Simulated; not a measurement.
## SiO2 (P2_1): G0W0 levels on several kinds of atomic data

Wanted: the error that frozen cores and pseudisation leave in GW for SiO2 (P2_1).

Calculated with an electronic-structure code; G0W0 on LDA, plane waves, several kinds of atomic data.

## (1) Set-up

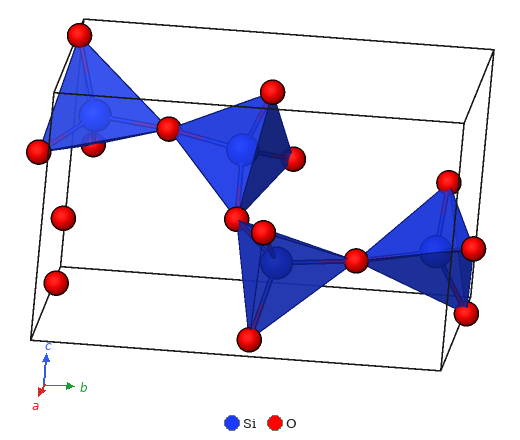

The cell as given, slightly off an axis (silicon blue, oxygen red). Bonds to atoms that aren't drawn are left out. Some periodic images of atoms are drawn too.

The cell and positions are those that the Materials Project relaxed with its own functionals (PBE, PBE+U or r2SCAN), kept fixed.

## (2) PAW set soft_1 data

Now the one-shot GW correction: screening in the RPA, then the self-energy of the levels asked for. This step takes PAW set soft_1 files.

This step: G0W0 on LDA, plane waves, PAW; PAW set soft_1.

Input file input.yaml:

```yaml
crystal:
  lattice:
    - [4.9307837218, 0.0, 0.0]
    - [0.0, 8.17971366, 0.0]
    - [-2.3780493166, 0.0, 4.4040313598]
  atoms:
    - { symbol: Si, position: [0.58146214, 0.9377826, 0.34949101] }
    - { symbol: Si, position: [0.74575334, 0.56365971, 0.3062191] }
    - { symbol: Si, position: [0.41853786, 0.4377826, 0.65050899] }
    - { symbol: Si, position: [0.25424666, 0.06365971, 0.6937809] }
    - { symbol: O, position: [0.45117988, 0.94626616, 0.59021594] }
    - { symbol: O, position: [0.65077594, 0.75068899, 0.3094447] }
    - { symbol: O, position: [0.10910545, 0.54541515, 0.53409971] }
    - { symbol: O, position: [0.67750332, 0.51128639, 0.96943849] }
    - { symbol: O, position: [0.54882012, 0.44626616, 0.40978406] }
    - { symbol: O, position: [0.34922406, 0.25068899, 0.6905553] }
    - { symbol: O, position: [0.89089455, 0.04541515, 0.46590029] }
    - { symbol: O, position: [0.32249668, 0.01128639, 0.03056151] }
kpoints:
  mp_grid: { grid: [2, 2, 2] }
hamiltonian:
  xc: lda
  pseudopotentials: { kind: paw, paw: { folder: soft_1 }, xc_functional: pbe }
scf:
  occupations: { method: fixed }
gw:
  n_empty_bands: 740
  ecut_chi: 150.0
  qp_bands: [v6, c3]
  qp_kpoints: [[0, 0, 0]]
  screening: { model: contour_deformation }
```

Run with:

```
dft run input.yaml --threads 2 --pin off --max-ram 92160MiB --backend cuda --events-out ev --progress --plain --runs-dir out --devices 1 --max-vram 13GiB
```

Numbers of over 12 decimals in the logs are rounded to 6 here.

The log of the run:

```text
GPUs: using 1 of 1 available (devices: 1).
Engine: dft, x86_64-unknown-linux-gnu
Pseudopotentials: kind: paw
Pseudopotential: Si, paw, valence charge 4, recommended cutoff 420 eV (normal), soft_1/Si.paw
Pseudopotential: O, paw, valence charge 6, recommended cutoff 420 eV (normal), soft_1/O.paw
Functional definition: SPW92
  exchange = slater_x
  correlation = pw_c
device memory: the entry about to start is reckoned to put 2.0 GiB on a device that reports 62.2 GiB free (of which the cap on the GPU budget leaves the run 13.0 GiB)
GPU FFT provider: cuFFT
GPU libraries: cuBLAS 13.8.2, cuFFT 12.4.0, cuSOLVER 12.3.4
Crystal: 12 atoms, lattice volume = 177.625 Å³
Basis set: ecut = 420 eV, 3479 PW (Γ)
Bands: 44, of which v1, the nominal top of the filled ones, is band 32 counted from 1 (31 counted from 0)
Symmetry: 2 space group operations
Space group: P21 (ITA 4), of the structure as read, at distance tolerance 5.6e-5 Å
k-points: 8
Non-local potential: Si, projectors of the file, l = 0: 2, l = 1: 2, l = 2: 1
Non-local potential: O, projectors of the file, l = 0: 2, l = 1: 2, l = 2: 1
PAW form: soft (Blöchl's): semilocal exchange-correlation on the pseudo side does not see the compensation charge
PAW frozen core: Si, regenerated for the run's functional, and the local potential with it (the file was generated under x = pbe(κ = 0.804, μ = 0.219515), c = pbe(β = 0.066725))
PAW frozen core: O, regenerated for the run's functional, and the local potential with it (the file was generated under x = pbe(κ = 0.804, μ = 0.219515), c = pbe(β = 0.066725))
PAW one-centre angular grid: Si, 110 points (default); XC on 64 Gauss nodes
PAW one-centre angular grid: O, 110 points (default); XC on 64 Gauss nodes
Initial density: superposition of atomic densities (chi_scale 0.1, normalization cell, long waves kept (reshape's long-wave potential 0.01 eV rms))
Initial wavefunctions: pseudopotential atomic-orbital guess
GPU buffer pool allocated for 77760 grid points (all kernels)
GPU transforms: local potential and band sums: pruned to the plane-wave sphere, on 36×60×36
Functional: x = slater, c = lda
SCF iter   1: F=—  HF=-6897.398230 eV  |F-HF|=—  |Δ(HF+E_count)|=         —  Δρ=1.18e-1  dr2=2.21e1  ethr=3.10e-3  ⟨swp⟩=4.9  Hψ=1409  notcnv=0  defer=78
preconditioner: auto → Resta (q_TF=auto, 2.301 Å⁻¹)  ε∞=2.6  [insulator: Δε(μ)=7.239 eV  Ē_g=17.877 eV  n_scr=34 (ndim 8)  ℏωp=22.3 eV  f_vac=0.128  ε∞_Penn≈2.6]
SCF iter   2: F=—  HF=-6891.093901 eV  |F-HF|=—  |Δ(HF+E_count)|=    6.30e0  Δρ=4.08e-2  dr2=1.20e0  ethr=3.10e-3  ⟨swp⟩=4.5  Hψ=938  notcnv=0  defer=76
SCF iter   3: F=—  HF=-6890.822727 eV  |F-HF|=—  |Δ(HF+E_count)|=   2.71e-1  Δρ=1.86e-2  dr2=3.69e-1  ethr=1.87e-3  ⟨swp⟩=2.1  Hψ=332  notcnv=0  defer=80
SCF iter   4: F=—  HF=-6890.738497 eV  |F-HF|=—  |Δ(HF+E_count)|=   8.42e-2  Δρ=1.51e-3  dr2=4.02e-3  ethr=5.76e-4  ⟨swp⟩=2.9  Hψ=554  notcnv=0  defer=80
SCF iter   5: F=—  HF=-6890.741419 eV  |F-HF|=—  |Δ(HF+E_count)|=   2.92e-3  Δρ=8.34e-4  dr2=8.89e-4  ethr=6.28e-6  ⟨swp⟩=2.9  Hψ=598  notcnv=0  defer=80
SCF iter   6: F=—  HF=-6890.741350 eV  |F-HF|=—  |Δ(HF+E_count)|=   6.91e-5  Δρ=3.00e-4  dr2=1.25e-4  ethr=1.39e-6  ⟨swp⟩=2.0  Hψ=545  notcnv=0  defer=80
SCF iter   7: F=—  HF=-6890.741376 eV  |F-HF|=—  |Δ(HF+E_count)|=   2.56e-5  Δρ=6.30e-5  dr2=8.44e-6  ethr=1.96e-7  ⟨swp⟩=2.0  Hψ=483  notcnv=0  defer=80
SCF iter   8: F=—  HF=-6890.741392 eV  |F-HF|=—  |Δ(HF+E_count)|=   1.61e-5  Δρ=1.11e-5  dr2=3.14e-7  ethr=1.32e-8  ⟨swp⟩=2.4  Hψ=518  notcnv=0  defer=76
SCF iter   9: F=-6890.741393 eV  HF=-6890.741393 eV  |F-HF|=8.89e-9  |Δ(HF+E_count)|=   6.82e-7  Δρ=2.32e-6  dr2=1.02e-8  ethr=1.56e-10  ⟨swp⟩=14.4  Hψ=1877  notcnv=0
SCF 1 converged in 9 iterations: F = -6890.741393 eV  dr2 = 1.02e-8
[...]
device memory: the entry about to start is reckoned to put 2.4 GiB on a device that reports 62.6 GiB free (of which the cap on the GPU budget leaves the run 13.0 GiB)
NSCF: frozen V_eff on 8 k-points
[...]
device memory: the entry about to start is reckoned to put 4.4 GiB on a device that reports 62.6 GiB free (of which the cap on the GPU budget leaves the run 13.0 GiB)
NSCF: frozen V_eff on 8 k-points
G₀W₀ screening: q 1/8
[... further progress lines ...]
device memory: the entry about to start is reckoned to put 0.7 GiB on a device that reports 59.9 GiB free (of which the cap on the GPU budget leaves the run 13.0 GiB)
NSCF: frozen V_eff on 1 k-points
device memory: the entry about to start is reckoned to put 0.8 GiB on a device that reports 59.2 GiB free (of which the cap on the GPU budget leaves the run 13.0 GiB)
NSCF: frozen V_eff on 1 k-points
SCF converged after 9 iterations
Free energy (F): -6890.741393 eV
Harris-Foulkes:  -6890.741393 eV  (|F-HF|=8.89e-9)
Internal energy: -6890.741393 eV  (E = F + TS)
E sigma→0 (E₀):  -6890.741393 eV
Fermi energy:    0.724599 eV
--- Per-component energies (eV) ---
  E_band       = -390.687076
  E_kinetic    = 1546.570962
  E_local      = -4634.331796  (includes V_loc(G=0)·N_el)
  E_nonlocal   = 528.988038
  E_hartree    = 1732.649475
  E_xc         = -789.526028
  E_vxc        = -919.747953  (∫ρ·V_xc dr)
  E_paw        = -3165.202123  (= ΣΔE_a)
  E_vpaw       = -377.472280  (= ΣTr[D̂ρ^β])
  E_aug_tail   = 0.006865  (compensation charges beyond the density's cutoff)
  E_ewald      = -2111.009480
  E_core_change = 1.112695  (= ΣΔE_core)
  E_smearing   = -0.000000  (= −TS)
  E_closure    = 0.000000  (closes the sum)
  Σ components = -6890.741393   (vs F -6890.741393, Δ=0.00e0)
--- Band table (eV; the first three rows and the last of 8) ---
  k-point 0: bands = [... 28 lower, 0.1430, 0.3695, 0.5860, 0.7246, 6.2345, 8.5976, 9.1448, 9.5899, ... 8 higher]
  k-point 1: bands = [... 28 lower, -0.1121, -0.0187, 0.1715, 0.7225, 8.5421, 8.8349, 9.5720, 9.7211, ... 8 higher]
  k-point 2: bands = [... 28 lower, 0.3584, 0.3584, 0.4604, 0.4604, 7.1070, 7.1070, 9.5191, 9.5191, ... 8 higher]
  k-point 7: bands = [... 28 lower, 0.0862, 0.0862, 0.3862, 0.3862, 8.9368, 8.9368, 9.4027, 9.4027, ... 8 higher]
--- G₀W₀: contour deformation, 6 samples at zero and on the imaginary axis and 1 off it, 8 q-points, 740 empty bands' worth ---
  eigenvalues of the whole cell's RPA ε∞ on this k-mesh (on a slab, of 1 + 4πα/V) = 2.1855, 2.1938, 2.2112; static W/v taken at q = 0 is 0.454249
    ik  band        ε_KS         Σx   Σc(E_QP)       V_xc       Z   E_QP_lin       E_QP  E_QP is
     0    27     -0.5880   -25.9069     4.1062   -19.8949  0.8004    -2.5287    -2.4936  root
     0    28     -0.0044   -26.2583     4.0642   -20.3503  0.8020    -1.8794    -1.8481  root
     0    29      0.1430   -26.5359     4.0925   -20.6030  0.8017    -1.7282    -1.6974  root
     0    30      0.3695   -26.3266     4.0431   -20.4566  0.8027    -1.4873    -1.4573  root
     0    31      0.5860   -26.6938     4.0316   -20.8882  0.8031    -1.2154    -1.1880  root
     0    32      0.7246   -26.7773     4.0312   -20.9932  0.8030    -1.0548    -1.0283  root
     0    33      6.2345    -6.1930    -3.1996   -10.8160  0.8722     7.6689     7.6579  root
     0    34      8.5976    -8.0217    -3.8060   -13.7096  0.8544    10.5036    10.4795  root
     0    35      9.1448    -5.3715    -3.1743   -10.0344  0.8678    10.6476    10.6334  root
```

It took 12 s on 1 × NVIDIA H100 80GB HBM3 (shared by 6 runs) with 2 threads of AMD EPYC 7R13 (Zen 3), shared host; peak memory 1.6 GiB; 16 s of CPU time.

In the SCF lines HF is the Harris–Foulkes energy and dr2 the Hartree energy of the density residual, in eV; the loop may stop once dr2 is under the threshold and the program's other checks hold. Hψ counts applications of the Hamiltonian.

This step gave:

| Quantity | Value |
| --- | --- |
| bands summed | 772 |
| RPA ε∞ on this mesh (eigenvalues) | 2.185, 2.194, 2.211 |
| plane waves in the screening matrix | 721 |
| q-points in the mesh | 8 |
| least direct G0W0 gap on the computed points | 8.686 eV |

## (3) Hard PAW data

This step: G0W0 on LDA, plane waves, PAW.

Edit input.yaml of step 2 so:

```diff
@@ -22,3 +22,3 @@
   xc: lda
-  pseudopotentials: { kind: paw, paw: { folder: soft_1 }, xc_functional: pbe }
+  pseudopotentials: { kind: paw, source: dft }
 scf:
```

The log of the run:

```text
GPUs: using 1 of 1 available (devices: 1).
[...]
GPU FFT provider: cuFFT
GPU libraries: cuBLAS 13.8.2, cuFFT 12.4.0, cuSOLVER 12.3.4
Crystal: 12 atoms, lattice volume = 177.625 Å³
Basis set: ecut = 930 eV, 11455 PW (Γ)
Bands: 44, of which v1, the nominal top of the filled ones, is band 32 counted from 1 (31 counted from 0)
[... 1 set-up line left out ...]
[...]
k-points: 8
[...]
GPU buffer pool allocated for 345600 grid points (all kernels)
[...]
SCF iter   1: F=—  HF=-6897.520006 eV  |F-HF|=—  |Δ(HF+E_count)|=         —  Δρ=1.20e-1  dr2=2.26e1  ethr=3.10e-3  ⟨swp⟩=6.0  Hψ=1596  notcnv=0  defer=76
[...]
SCF iter   9: F=-6890.498818 eV  HF=-6890.498818 eV  |F-HF|=2.29e-8  |Δ(HF+E_count)|=   4.98e-7  Δρ=5.69e-6  dr2=4.11e-8  ethr=1.56e-10  ⟨swp⟩=17.1  Hψ=1993  notcnv=0
SCF 1 converged in 9 iterations: F = -6890.498818 eV  dr2 = 4.11e-8
[...]
NSCF: frozen V_eff on 8 k-points
[...]
G₀W₀ screening: q 1/8
[... further progress lines ...]
[...]
SCF converged after 9 iterations
Free energy (F): -6890.498818 eV
[...]
Internal energy: -6890.498818 eV  (E = F + TS)
E sigma→0 (E₀):  -6890.498818 eV
Fermi energy:    0.741998 eV
[...]
--- Band table (eV; the first three rows and the last of 8) ---
  k-point 0: bands = [... 28 lower, 0.1575, 0.3853, 0.6027, 0.7420, 6.2544, 8.6182, 9.1608, 9.6012, ... 8 higher]
  k-point 1: bands = [... 28 lower, -0.0967, -0.0028, 0.1870, 0.7398, 8.5632, 8.8535, 9.5875, 9.7319, ... 8 higher]
  k-point 2: bands = [... 28 lower, 0.3747, 0.3747, 0.4768, 0.4768, 7.1271, 7.1271, 9.5305, 9.5305, ... 8 higher]
  k-point 7: bands = [... 28 lower, 0.1015, 0.1015, 0.4020, 0.4020, 8.9554, 8.9554, 9.4190, 9.4190, ... 8 higher]
[...]
0    27     -0.5752   -25.8785     4.0699   -19.8711  0.8003    -2.5490    -2.5127  root
     0    28      0.0102   -26.2314     4.0243   -20.3273  0.8019    -1.9022    -1.8695  root
     0    29      0.1575   -26.5350     4.0540   -20.5981  0.8017    -1.7576    -1.7253  root
     0    30      0.3853   -26.3240     4.0042   -20.4499  0.8027    -1.5160    -1.4845  root
     0    31      0.6027   -26.6958     3.9910   -20.8847  0.8030    -1.2463    -1.2174  root
     0    32      0.7420   -26.7772     3.9901   -20.9883  0.8030    -1.0847    -1.0567  root
     0    33      6.2544    -6.1860    -3.1978   -10.8072  0.8723     7.6888     7.6777  root
     0    34      8.6182    -8.0045    -3.8148   -13.6928  0.8544    10.5155    10.4917  root
     0    35      9.1608    -5.3402    -3.1905   -10.0125  0.8678    10.6566    10.6426  root
```

The job ended after 19 s (1 × NVIDIA H100 80GB HBM3 (shared by 6 runs) with 2 threads; peak memory 2.7 GiB).

This step gave:

```yaml
bands_summed: 772
rpa_eps_infinity_on_this_mesh_eigenvalues: 2.183, 2.191, 2.208
plane_waves_in_the_screening_matrix: 721
q_points_in_the_mesh: 8
least_direct_g0w0_gap_on_the_computed_points: 8.734 eV
```

## (4) Norm-conserving data

This step: G0W0 on LDA, plane waves, norm-conserving pseudopotentials.

Edit input.yaml of step 3 so:

```diff
@@ -22,3 +22,3 @@
   xc: lda
-  pseudopotentials: { kind: paw, source: dft }
+  pseudopotentials: { kind: nc }
 scf:
```

The log of the run:

```text
GPUs: using 1 of 1 available (devices: 1).
[...]
GPU FFT provider: cuFFT
GPU libraries: cuBLAS 13.8.2, cuFFT 12.4.0, cuSOLVER 12.3.4
Crystal: 12 atoms, lattice volume = 177.625 Å³
Basis set: ecut = 1142.878222 eV, 15583 PW (Γ)
Bands: 44, of which v1, the nominal top of the filled ones, is band 32 counted from 1 (31 counted from 0)
[... 1 set-up line left out ...]
[...]
k-points: 8
[...]
0    30      0.3777   -26.4043     4.0257   -20.5092  0.8029    -1.5230    -1.4917  root
     0    31      0.5923   -26.7741     4.0139   -20.9410  0.8032    -1.2556    -1.2268  root
     0    32      0.7298   -26.8564     4.0128   -21.0443  0.8031    -1.0974    -1.0695  root
     0    33      6.2838    -6.2282    -3.1917   -10.8532  0.8726     7.7283     7.7171  root
     0    34      8.6322    -8.0925    -3.8063   -13.7904  0.8547    10.5481    10.5239  root
     0    35      9.1719    -5.3741    -3.1754   -10.0385  0.8683    10.6750    10.6609  root
[key lines of the parts left out:]
SCF converged after 9 iterations
Free energy (F): -4074.709432 eV
Fermi energy:    0.729776 eV
```

Run time: 21 s. Hardware: 1 × NVIDIA H100 80GB HBM3 (shared by 6 runs) with 2 threads; peak memory 3.1 GiB; 27 s of CPU time.

Numbers from this step:

| Property | Result |
| --- | --- |
| bands summed | 772 |
| RPA ε∞ on this mesh (eigenvalues) | 2.175, 2.183, 2.199 |
| plane waves in the screening matrix | 721 |
| least direct G0W0 gap on the computed points | 8.787 eV |

## (5) All-electron data

This step: G0W0 on LDA, plane waves, all-electron datasets made for the crystal.

Edit input.yaml of step 4 so:

```diff
@@ -22,3 +22,3 @@
   xc: lda
-  pseudopotentials: { kind: nc }
+  pseudopotentials: { kind: all_electron }
 scf:
```

The log of the run:

```text
GPUs: using 1 of 1 available (devices: 1).
[...]
GPU FFT provider: cuFFT
GPU libraries: cuBLAS 13.8.2, cuFFT 12.4.0, cuSOLVER 12.3.4
Crystal: 12 atoms, lattice volume = 177.625 Å³
Basis set: ecut = 2640 eV, 54705 PW (Γ)
Bands: 72, of which v1, the nominal top of the filled ones, is band 60 counted from 1 (59 counted from 0)
[... 1 set-up line left out ...]
[...]
k-points: 8
[...]
0    58      1.1567   -26.3332     4.0110   -20.4597  0.8035    -0.7368    -0.7058  root
     0    59      1.3744   -26.7024     3.9998   -20.8926  0.8038    -0.4639    -0.4355  root
     0    60      1.5132   -26.7845     3.9992   -20.9958  0.8037    -0.3037    -0.2762  root
     0    61      7.0267    -6.1937    -3.2271   -10.8141  0.8730     8.4304     8.4200  root
     0    62      9.3925    -8.0204    -3.8583   -13.7064  0.8553    11.2426    11.2202  root
     0    63      9.9317    -5.3614    -3.2083   -10.0272  0.8685    11.4025    11.3891  root
[key lines of the parts left out:]
SCF converged after 9 iterations
Free energy (F): -47764.778202 eV
Fermi energy:    1.513237 eV
```

It took 59 s on 1 × NVIDIA H100 80GB HBM3 (shared by 6 runs) with 2 threads; peak memory 8.5 GiB.

This step gave:

```
bands summed                                 : 800
RPA ε∞ on this mesh (eigenvalues)            : 2.195, 2.204, 2.221
plane waves in the screening matrix          : 721
least direct G0W0 gap on the computed points : 8.696 eV
```

## (6) The levels at Γ

LDA levels at Γ, in eV from the top filled level at Γ, which need not be the valence top:

| band | PAW set soft_1 | hard PAW | norm-conserving | all-electron |
| --- | --- | --- | --- | --- |
| v6 | -1.313 | -1.317 | -1.314 | -1.318 |
| v5 | -0.729 | -0.732 | -0.734 | -0.732 |
| v4 | -0.582 | -0.585 | -0.578 | -0.584 |
| v3 | -0.355 | -0.357 | -0.352 | -0.357 |
| v2 | -0.139 | -0.139 | -0.137 | -0.139 |
| v1 | 0.000 | 0.000 | 0.000 | 0.000 |
| c1 | 5.510 | 5.512 | 5.554 | 5.513 |
| c2 | 7.873 | 7.876 | 7.902 | 7.879 |
| c3 | 8.420 | 8.419 | 8.442 | 8.418 |

G0W0 levels at Γ, in eV from the top filled level at Γ, which need not be the valence top:

| band | PAW set soft_1 | hard PAW | norm-conserving | all-electron |
| --- | --- | --- | --- | --- |
| v6 | -1.465 | -1.456 | -1.458 | -1.470 |
| v5 | -0.820 | -0.813 | -0.821 | -0.823 |
| v4 | -0.669 | -0.669 | -0.659 | -0.670 |
| v3 | -0.429 | -0.428 | -0.422 | -0.430 |
| v2 | -0.160 | -0.161 | -0.157 | -0.159 |
| v1 | 0.000 | 0.000 | 0.000 | 0.000 |
| c1 | 8.686 | 8.734 | 8.787 | 8.696 |
| c2 | 11.508 | 11.548 | 11.593 | 11.496 |
| c3 | 11.662 | 11.699 | 11.730 | 11.665 |

Times are wall times on 1 × NVIDIA H100 80GB HBM3 (shared by 6 runs) with 2 threads of AMD EPYC 7R13 (Zen 3), shared host, good to a factor of about two.

| data | cutoff (eV) | plane waves | electrons | time | host memory (GiB) |
| --- | --- | --- | --- | --- | --- |
| PAW set soft_1 | 420 | 3479 | 64.0 | 12 s | 1.6 |
| hard PAW | 930 | 11455 | 64.0 | 19 s | 2.7 |
| norm-conserving | 1143 | 15583 | 64.0 | 21 s | 3.1 |
| all-electron | 2640 | 54705 | 120.0 | 59 s | 8.5 |

## (7) Summary of results

* PAW set soft_1: direct gap at Γ 8.69 eV (start 5.51 eV)
* hard PAW: direct gap at Γ 8.73 eV (start 5.51 eV)
* norm-conserving: direct gap at Γ 8.79 eV (start 5.55 eV)
* all-electron: direct gap at Γ 8.70 eV (start 5.51 eV)
* settings: 2×2×2 mesh, 740 empty bands, screening to 150 eV

Against the all-electron run, the direct G0W0 gap at Γ differs by −0.01 eV (PAW set soft_1), +0.04 eV (hard PAW) and +0.09 eV (norm-conserving), and the starting gap by −0.004, −0.001 and +0.04 eV. The largest difference in any level is +0.10 eV, for c2 on norm-conserving data. All runs share mesh, empty bands and screening cutoff, which are modest; harder data converge more slowly in bands, so part of the differences is basis error.

[Paths, hosts, dates, memory and timing lines, banners, echoed tables and standing remarks are left out of the program output.]

[Logs are printed without paths, hosts, clocks, repeated set-up lines and the standing remarks that a program may print on its own settings, such as how far it seeks lower states.]

[Runs of the session that timed out or met a known fault of the program may be left out.]

[Cells called generated may have been cut or substituted from an entry of the Crystallography Open Database or the Materials Project.]

[Hosts, paths, dates, database ids (printed as entryN), source tags and the programs' standing remarks are cut or masked in the printed files.]
